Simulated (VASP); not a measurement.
# BaWO₄: electron bands

BaWO₄, tetragonal, space group I4₁/a (No. 88), with a = 5.628 Å and c = 12.646 Å. The bands below were computed with PBEsol in VASP (5 × 5 × 5 k-points). Dots are the computed points. Zero is the top of the valence band.

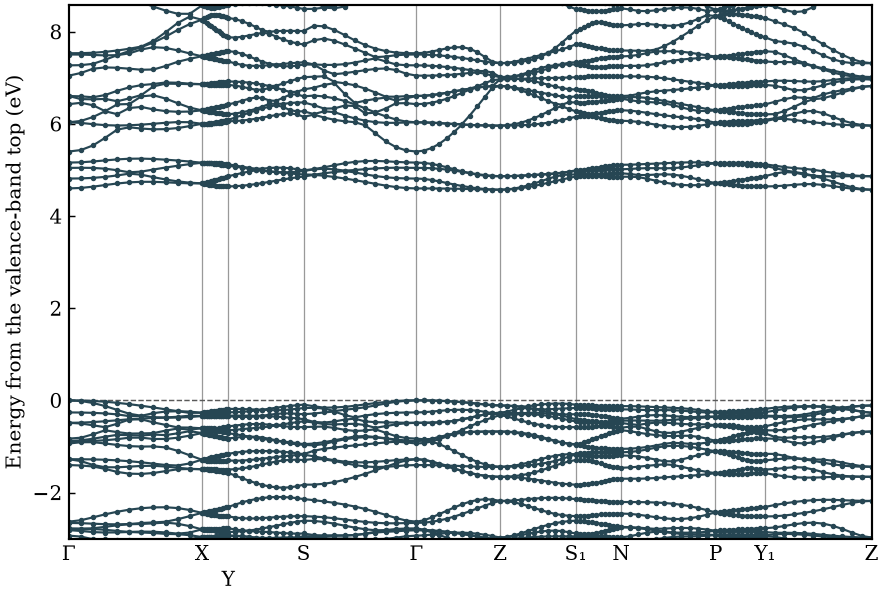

On the lines shown, the highest filled state is at Γ, the lowest empty one at Z. The gap between them is 4.57 eV and indirect; the smallest vertical gap is 4.60 eV, at Γ. The uppermost set of filled bands, 12 in number, spans 1.9 eV on these lines. PBEsol as a rule gives too small a gap, so the measured one is probably larger. Spin–orbit coupling is left out; with W in the crystal it would split and shift some of these bands, gaps included.

| point | highest filled (eV) | lowest empty (eV) | difference (eV) |
| --- | --- | --- | --- |
| Γ | 0.00 | 4.60 | 4.60 |
| X | −0.27 | 4.71 | 4.98 |
| Y | −0.19 | 4.64 | 4.83 |
| S | −0.09 | 4.86 | 4.95 |
| Z | −0.11 | 4.57 | 4.68 |
| S₁ | −0.09 | 4.86 | 4.95 |
| N | −0.12 | 4.85 | 4.98 |
| P | −0.26 | 4.72 | 4.97 |
| Y₁ | −0.19 | 4.64 | 4.83 |

Run time: 1.8 min on 8 MPI ranks of Intel Xeon 6975P-C (Granite Rapids), shared host (VASP, SCF and bands, PBEsol, BaWO4, 12 atoms, k-mesh 5×5×5, cutoff 520 eV).
